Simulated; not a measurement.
## C₂H₇Si (charge +1): geometry relaxation

C₂H₇Si, charge +1, computed with RKS PBE0-D4/def2-TZVP.

Figures and captions count atoms from 1; the log counts them from 0 in places.

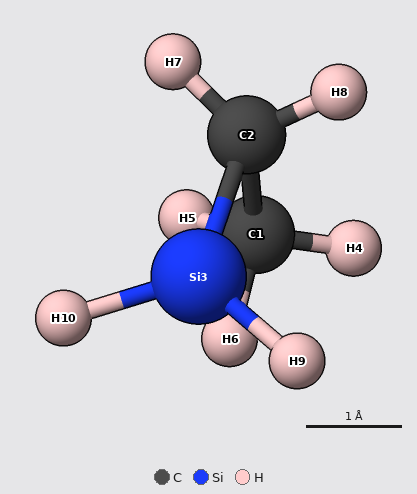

**Figure 1.** The structure as given in the input (ball-and-stick view, seen at an oblique angle; atoms are numbered from 1 in the order of the input). Bond lengths as drawn: C–C 1.56 Å, C–H 1.10 to 1.17 Å, C–Si 1.83 Å and H–Si 1.49 Å.

Input:
```yaml
crystal:
  periodic: [false, false, false]
  atoms:
    - {symbol: C, position_ang: [-0.659095, 0.468526, -0.548090]}
    - {symbol: C, position_ang: [-0.155043, -0.973687, -0.234160]}
    - {symbol: Si, position_ang: [0.961720, -0.031120, 0.863058]}
    - {symbol: H, position_ang: [-1.705405, 0.646069, -0.232466]}
    - {symbol: H, position_ang: [-0.477688, 0.778480, -1.595430]}
    - {symbol: H, position_ang: [-0.114237, 1.328858, 0.026329]}
    - {symbol: H, position_ang: [0.313736, -1.482991, -1.094364]}
    - {symbol: H, position_ang: [-0.906101, -1.614469, 0.260217]}
    - {symbol: H, position_ang: [0.512120, 0.347514, 2.231277]}
    - {symbol: H, position_ang: [2.229992, 0.532820, 0.323628]}
basis:
  gaussian: {orbitals: def2-TZVP}
total_charge: 1
hamiltonian: {xc: pbe0, dispersion: d4}
relax: {f_tol: 0.005, max_steps: 200}
```

Machine: 2 threads of Arm Neoverse V1, 23 GiB of memory available, shared host.

Run as:
```bash
dft run in.yaml --threads 2 --pin off --events-out ev --progress --plain --max-ram 4352MiB
```

Log:
```
Functional definition: PBE0
  name "PBE0"
  cite "Adamo & Barone, J. Chem. Phys. 110, 6158 (1999) doi:10.1063/1.478522"
  cite "Perdew, Burke & Ernzerhof, Phys. Rev. Lett. 77, 3865 (1996) doi:10.1103/PhysRevLett.77.3865"
  parent pbe
  parameter a = 0.25
  parameter kappa = 0.804
  parameter beta = 0.06672455060314922
  exchange = (1 - a)*pbe_x(kappa = kappa, mu = beta*pi^2/3) + a*exact_x
  correlation = pbe_c(beta = beta)
936 factors; their error is unknown
mean field evaluation 1: about -10038.5047 eV, gradient 7.6e1 eV
mean field evaluation 2: about -10015.2346 eV, gradient 1.1e2 eV
mean field evaluation 4: about -10052.2249 eV, gradient 4.0e0 eV
mean field evaluation 8: about -10052.2677 eV, gradient 1.0e-1 eV
mean field evaluation 16: about -10052.2877 eV, gradient 1.6e-4 eV
mean field -10052.28773007 eV, -369.4147603946 hartree, gradient 1.3e-5 eV, S^2 0.000000; 0 other end points of the search recorded, 0 dependent functions left out
the calculation of the forces begins
reference -10052.28776096 eV, -369.4147615297 hartree; 16, 16 occupied and 125, 125 virtual orbitals, 936 factors
relax step   1: F+E_penalty+E_count = -10052.39693216 eV  Δ(F+E_penalty+E_count) = +0.000e0 eV  max|allowed force component| = 5.687e-1 eV/Å  Δτ_max = 0.0000 Å  (27 SCF iters, accepted)
these checks for a lower state are left out or cut short: starts, cluster_reference, orbital_swaps, neighbouring_geometries, increment
936 factors; their error is unknown
mean field -10052.32464150 eV, -369.4161168648 hartree, gradient 2.3e-5 eV, S^2 0.000000; 0 other end points of the search recorded, 0 dependent functions left out
the calculation of the forces begins
reference -10052.32467230 eV, -369.4161179967 hartree; 16, 16 occupied and 125, 125 virtual orbitals, 936 factors
relax step   2: F+E_penalty+E_count = -10052.43397934 eV  Δ(F+E_penalty+E_count) = -3.705e-2 eV  max|allowed force component| = 1.832e-1 eV/Å  Δτ_max = 0.0212 Å  (29 SCF iters, accepted)
these checks for a lower state are left out or cut short: starts, cluster_reference, orbital_swaps, neighbouring_geometries, increment
936 factors; their error is unknown
mean field evaluation 32: about -10052.3297 eV, gradient 2.2e-5 eV
mean field -10052.32966385 eV, -369.4163014328 hartree, gradient 2.2e-5 eV, S^2 0.000000; 0 other end points of the search recorded, 0 dependent functions left out
the calculation of the forces begins
reference -10052.32969458 eV, -369.4163025620 hartree; 16, 16 occupied and 125, 125 virtual orbitals, 936 factors
relax step   3: F+E_penalty+E_count = -10052.43914596 eV  Δ(F+E_penalty+E_count) = -5.167e-3 eV  max|allowed force component| = 4.379e-2 eV/Å  Δτ_max = 0.0138 Å  (30 SCF iters, accepted)
these checks for a lower state are left out or cut short: starts, cluster_reference, orbital_swaps, neighbouring_geometries, increment
936 factors; their error is unknown
mean field -10052.32985300 eV, -369.4163083840 hartree, gradient 2.2e-5 eV, S^2 0.000000; 0 other end points of the search recorded, 0 dependent functions left out
the calculation of the forces begins
reference -10052.32988373 eV, -369.4163095131 hartree; 16, 16 occupied and 125, 125 virtual orbitals, 936 factors
relax step   4: F+E_penalty+E_count = -10052.43933364 eV  Δ(F+E_penalty+E_count) = -1.877e-4 eV  max|allowed force component| = 3.015e-2 eV/Å  Δτ_max = 0.0021 Å  (30 SCF iters, accepted)
these checks for a lower state are left out or cut short: starts, cluster_reference, orbital_swaps, neighbouring_geometries, increment
936 factors; their error is unknown
mean field -10052.32989360 eV, -369.4163098758 hartree, gradient 2.2e-5 eV, S^2 0.000000; 0 other end points of the search recorded, 0 dependent functions left out
the calculation of the forces begins
reference -10052.32992432 eV, -369.4163110048 hartree; 16, 16 occupied and 125, 125 virtual orbitals, 936 factors
relax step   5: F+E_penalty+E_count = -10052.43937223 eV  Δ(F+E_penalty+E_count) = -3.859e-5 eV  max|allowed force component| = 8.123e-3 eV/Å  Δτ_max = 0.0017 Å  (30 SCF iters, accepted)
these checks for a lower state are left out or cut short: starts, cluster_reference, orbital_swaps, neighbouring_geometries, increment
936 factors; their error is unknown
mean field -10052.32989442 eV, -369.4163099058 hartree, gradient 2.2e-5 eV, S^2 0.000000; 0 other end points of the search recorded, 0 dependent functions left out
the calculation of the forces begins
reference -10052.32992514 eV, -369.4163110349 hartree; 16, 16 occupied and 125, 125 virtual orbitals, 936 factors
relax step   6: F+E_penalty+E_count = -10052.43937628 eV  Δ(F+E_penalty+E_count) = -4.043e-6 eV  max|allowed force component| = 3.504e-3 eV/Å  Δτ_max = 0.0004 Å  (31 SCF iters, accepted)
936 factors; their error is unknown
mean field evaluation 64: about -10052.2719 eV, gradient 3.9e0 eV
```

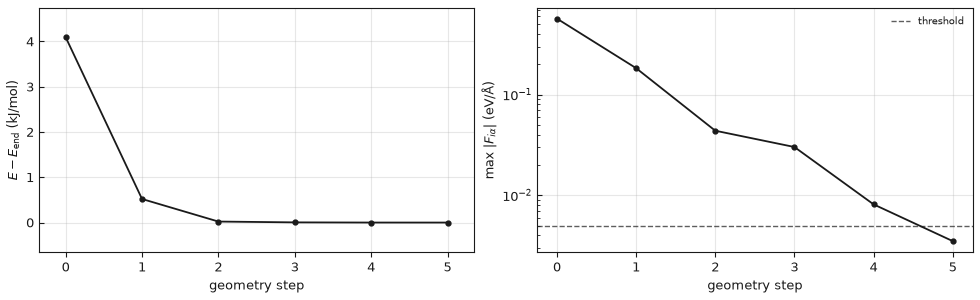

**Figure 2.** Progress of the relaxation, step by step (the first geometry is step 0 here and step 1 in the log).

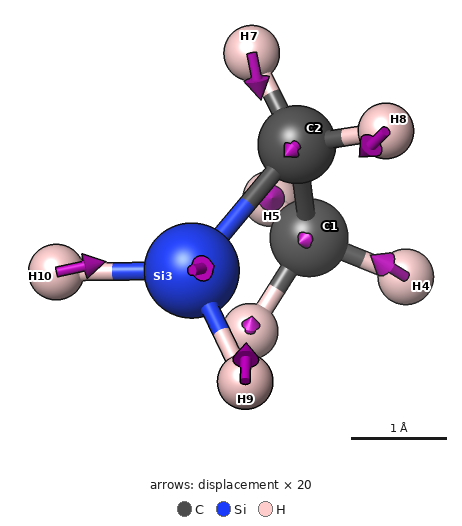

**Figure 3.** The starting structure with the displacements as pink arrows, magnified 20 times (ball-and-stick view, seen at a tilt). The two geometries are laid on each other by the best rigid fit. After 5 geometry steps the energy has fallen by 4.10 kJ/mol. Largest force component: 0.57 eV/Å at the start, 0.0035 eV/Å at the end. The largest moves after the best rigid fit, 0.028 Å, are those of H4, H5, H9 and H10. By element the largest moves are H 0.028 Å, Si 0.022 Å, C 0.011 Å. Among the contacts that change: C2–Si3 1.827 → 1.801 Å, C1–H4 1.107 → 1.088 Å, C2–H7 1.104 → 1.086 Å, Si3–H10 1.489 → 1.471 Å. (Atoms are counted from 1 in the order of the input.)

```
mean field -10052.32989442 eV, -369.4163099058 hartree, gradient 2.2e-5 eV, S^2 0.000000; 1 other end points of the search recorded, 0 dependent functions left out
the calculation of the forces begins
reference -10052.32992514 eV, -369.4163110349 hartree; 16, 16 occupied and 125, 125 virtual orbitals, 936 factors
Total energy: -10052.43940700 eV, -369.4203344191 hartree
Atom 0 at    -0.651981     0.468380    -0.541689 Å, force     0.000125     0.003504     0.000454 eV/Å
Atom 1 at    -0.147400    -0.969818    -0.226912 Å, force    -0.000424    -0.000744    -0.000437 eV/Å
Atom 2 at     0.945390    -0.024986     0.848963 Å, force     0.001166    -0.000636     0.000992 eV/Å
Atom 3 at    -1.681956     0.631497    -0.230012 Å, force     0.000363    -0.000504    -0.000110 eV/Å
Atom 4 at    -0.471418     0.762038    -1.574044 Å, force    -0.000037    -0.000541     0.000317 eV/Å
Atom 5 at    -0.112995     1.318342     0.026337 Å, force    -0.001516    -0.000949    -0.001478 eV/Å
Atom 6 at     0.305430    -1.460589    -1.082778 Å, force     0.000008     0.000037     0.000355 eV/Å
Atom 7 at    -0.897688    -1.590290     0.253196 Å, force     0.000348     0.000067    -0.000039 eV/Å
Atom 8 at     0.508637     0.341293     2.204752 Å, force     0.000070    -0.000106    -0.000129 eV/Å
Atom 9 at     2.203981     0.524133     0.322186 Å, force    -0.000104    -0.000129     0.000076 eV/Å
Dipole moment:     0.075714     0.103079     0.078201 e Å
```

Trajectory as extended XYZ (Å, eV, eV/Å), 6 frames, from step=1 to step=6:
```
10
Properties=species:S:1:pos:R:3:forces:R:3 step=1 energy=-10052.39693
C    -0.6591    0.4685   -0.5481   -0.2468   0.3385  -0.1893
C    -0.1550   -0.9737   -0.2342    0.1322  -0.2461   0.0951
Si    0.9617   -0.0311    0.8631   -0.2392   0.0425  -0.2113
H    -1.7054    0.6461   -0.2325    0.5687  -0.1398  -0.1585
H    -0.4777    0.7785   -1.5954   -0.0816  -0.2100   0.5634
H    -0.1142    1.3289    0.0263   -0.0853  -0.2919  -0.1053
H     0.3137   -1.4830   -1.0944   -0.2654   0.3305   0.4453
H    -0.9061   -1.6145    0.2602    0.3799   0.4000  -0.2713
H     0.5121    0.3475    2.2313    0.1142  -0.0908  -0.3011
H     2.2300    0.5328    0.3236   -0.2767  -0.1329   0.1330
10
Properties=species:S:1:pos:R:3:forces:R:3 step=2 energy=-10052.43398
C    -0.6578    0.4666   -0.5471   -0.0261   0.1511  -0.0088
C    -0.1517   -0.9680   -0.2306    0.1090  -0.0617   0.0922
Si    0.9551   -0.0268    0.8575   -0.1832  -0.0479  -0.1696
H    -1.6923    0.6349   -0.2346    0.1674  -0.0376  -0.0389
H    -0.4774    0.7659   -1.5834   -0.0167  -0.0574   0.1654
H    -0.1142    1.3179    0.0253   -0.0451  -0.0788  -0.0484
H     0.3070   -1.4646   -1.0864   -0.0719   0.0830   0.1315
H    -0.9007   -1.5948    0.2547    0.1143   0.1030  -0.0753
H     0.5156    0.3427    2.2165    0.0242  -0.0217  -0.0775
H     2.2162    0.5262    0.3280   -0.0720  -0.0321   0.0293
10
Properties=species:S:1:pos:R:3:forces:R:3 step=3 energy=-10052.43915
C    -0.6533    0.4677   -0.5430    0.0197   0.0438   0.0220
C    -0.1492   -0.9678   -0.2283    0.0431  -0.0328   0.0357
Si    0.9466   -0.0268    0.8499   -0.0286   0.0106  -0.0247
H    -1.6824    0.6329   -0.2311   -0.0183  -0.0046   0.0048
H    -0.4726    0.7634   -1.5742    0.0032  -0.0023  -0.0190
H    -0.1134    1.3175    0.0259   -0.0021  -0.0103  -0.0029
H     0.3070   -1.4607   -1.0807   -0.0042  -0.0020  -0.0219
H    -0.8954   -1.5903    0.2545   -0.0220  -0.0039  -0.0022
H     0.5087    0.3406    2.2047    0.0012   0.0004   0.0079
H     2.2040    0.5234    0.3222    0.0079   0.0011   0.0005
10
Properties=species:S:1:pos:R:3:forces:R:3 step=4 energy=-10052.43933
C    -0.6523    0.4677   -0.5420   -0.0042   0.0302  -0.0008
C    -0.1482   -0.9687   -0.2275    0.0194  -0.0278   0.0148
Si    0.9457   -0.0250    0.8492   -0.0067  -0.0023  -0.0062
H    -1.6821    0.6315   -0.2305   -0.0044   0.0003   0.0018
H    -0.4719    0.7620   -1.5741    0.0013   0.0009  -0.0045
H    -0.1131    1.3177    0.0262   -0.0008   0.0000  -0.0007
H     0.3057   -1.4601   -1.0823   -0.0011  -0.0017  -0.0046
H    -0.8972   -1.5898    0.2535   -0.0045  -0.0020  -0.0009
H     0.5090    0.3409    2.2050   -0.0009   0.0011   0.0021
H     2.2043    0.5238    0.3225    0.0019   0.0014  -0.0010
10
Properties=species:S:1:pos:R:3:forces:R:3 step=5 energy=-10052.43937
C    -0.6521    0.4684   -0.5418    0.0028  -0.0026   0.0023
C    -0.1474   -0.9701   -0.2269   -0.0014   0.0081  -0.0004
Si    0.9452   -0.0247    0.8488    0.0022  -0.0030   0.0017
H    -1.6820    0.6319   -0.2300   -0.0004  -0.0023   0.0003
H    -0.4715    0.7625   -1.5740    0.0004  -0.0022  -0.0007
H    -0.1129    1.3181    0.0264   -0.0010   0.0019  -0.0008
H     0.3055   -1.4609   -1.0826    0.0007   0.0001  -0.0020
H    -0.8975   -1.5906    0.2533   -0.0019  -0.0002   0.0009
H     0.5087    0.3413    2.2048   -0.0003   0.0001  -0.0011
H     2.2040    0.5241    0.3222   -0.0011   0.0000  -0.0001
10
Properties=species:S:1:pos:R:3:forces:R:3 step=6 energy=-10052.43938
C    -0.6520    0.4684   -0.5417    0.0001   0.0035   0.0005
C    -0.1474   -0.9698   -0.2269   -0.0004  -0.0007  -0.0004
Si    0.9454   -0.0250    0.8490    0.0012  -0.0006   0.0010
H    -1.6820    0.6315   -0.2300    0.0004  -0.0005  -0.0001
H    -0.4714    0.7620   -1.5740    0.0000  -0.0005   0.0003
H    -0.1130    1.3183    0.0263   -0.0015  -0.0009  -0.0015
H     0.3054   -1.4606   -1.0828    0.0000   0.0000   0.0004
H    -0.8977   -1.5903    0.2532    0.0003   0.0001   0.0000
H     0.5086    0.3413    2.2048    0.0001  -0.0001  -0.0001
H     2.2040    0.5241    0.3222   -0.0001  -0.0001   0.0001
```

Summary:

```csv
quantity,value
outcome,converged
total energy,−10052.4394 eV
mean-field energy,−10052.3299 eV
dispersion energy,−0.1095 eV
SCF solution under orbital rotations,stable
largest force (length of the vector) at the end,0.004 eV/Å
wall time,17 s (CPU time 32 s)
peak memory,0.26 GiB
```
